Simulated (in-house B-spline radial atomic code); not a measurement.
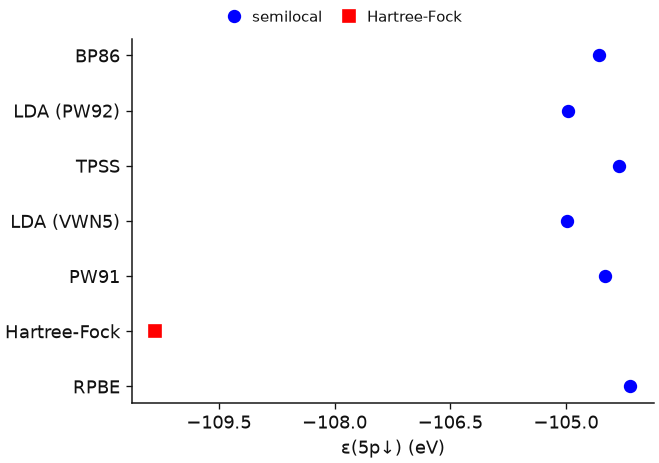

The ytterbium ion Yb⁶⁺; electrons: [Kr] 4d10 4f12 5s2 5p4 (high spin). All runs are scalar-relativistic, spin-polarised and spherical, computed with an in-house B-spline radial code (spin-free X2C). Hartree-Fock is the average over the configuration. The plot shows the eigenvalue (eV) of the 5p down orbital by 7 methods.

### How much do the methods differ, and in which order?

The deepest is Hartree-Fock (−110.3) and the shallowest RPBE (−104.2), a spread of 6.16 eV. In order (eV): Hartree-Fock (−110.3), LDA (VWN5) (−105.0), LDA (PW92) (−105.0), BP86 (−104.6), PW91 (−104.5), TPSS (−104.3), RPBE (−104.2). On the whole, exact exchange removes self-interaction and deepens occupied levels.

Time and hardware: 7 timed runs behind this took 0.3 to 0.51 s of wall time each (median 0.33 s), on one thread (processor not recorded).
